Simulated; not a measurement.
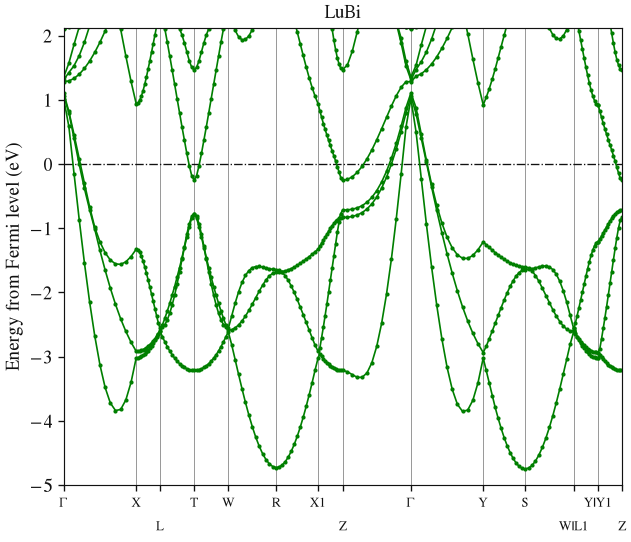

Band structure. Energies are counted from the Fermi level.

The input:

```yaml
crystal:
  lattice:
    - [-0.0155098349, 3.1019669897, 3.1019669897]
    - [3.1019669897, -0.0155098349, 3.1019669897]
    - [3.0864571548, 3.0864571548, 0.0]
  atoms:
    - { symbol: Bi, position: [0.0, 0.0, 0.0] }
    - { symbol: Lu, position: [0.5, 0.5, 0.5] }
hamiltonian:
  xc: pbesol
  pseudopotentials: { kind: paw }
kpoints:
  mp_grid: { grid: [6, 6, 6] }
  band_path:
    path:
      - [[0.0, 0.0, 0.0], [-0.373753125, -0.373753125, -0.74750625], [-0.4975, -0.25000625, -0.74750625], [-0.5, 0.0, -0.5], [-0.25, 0.25, -0.5], [0.0, 0.0, -0.5], [0.373753125, 0.373753125, -0.25249375], [0.5, 0.5, 0.0], [0.0, 0.0, 0.0], [-0.376253125, 0.376253125, 0.0], [0.0, 0.5, 0.0], [-0.25, 0.25, -0.5]]
      - [[-0.5025, 0.25000625, -0.25249375], [-0.376253125, 0.376253125, 0.0]]
      - [[0.376253125, 0.623746875, 0.0], [0.5, 0.5, 0.0]]
    npoints: 14
scf:
  occupations: { method: fermi_dirac, width: 0.05 }
  n_extra_bands: 6
output:
  forces: true
  stress: true
  eigenvalues: true
  fatbands: false
```

System: LuBi, space group Immm, 2 atoms in the primitive cell.

Method: PBEsol, built-in PAW, no spin polarisation, no spin-orbit coupling, 6×6×6 k mesh, 420 eV cutoff, Fermi-Dirac smearing of 0.05 eV.

Does this material conduct, going by its bands?

A metal: 4 bands cross the Fermi level along this path.

Which levels at X lie nearest to the Fermi level?

At X the nearest levels lie 1.33 eV below and 0.94 eV above the Fermi level.

Spin-orbit coupling is left out, which matters for Bi and Lu. The PAW data sets were made with another functional. The k mesh is thin for a metal, so its Fermi level is uncertain. The cell is under a strain of −1 % (shear). Semilocal functionals put the filled 4f levels of Lu too high. The cell comes from a database of computed structures, and whether it is the stable form of this composition wasn't checked. In reduced coordinates of the cell that was run, X is (−0.374, −0.374, −0.748), L is (−0.498, −0.25, −0.748), T is (−0.5, 0, −0.5), W is (−0.25, 0.25, −0.5), R is (0, 0, −0.5), X1 is (0.374, 0.374, −0.252), Z is (0.5, 0.5, 0), Y is (−0.376, 0.376, 0), S is (0, 0.5, 0), L1 is (−0.502, 0.25, −0.252) and Y1 is (0.376, 0.624, 0).

The PBEsol band structure behind this (2 atoms in its input) took 2.7 s (wall time) on 2 threads of Intel Xeon 6975P-C (Granite Rapids), with a peak memory of 0.47 GiB. Command: `dft run input.yaml --threads 2 --pin off --max-ram 5632MiB --backend cpu --events-out ev --progress --plain --runs-dir out`. The host was shared, and the program was a development build.
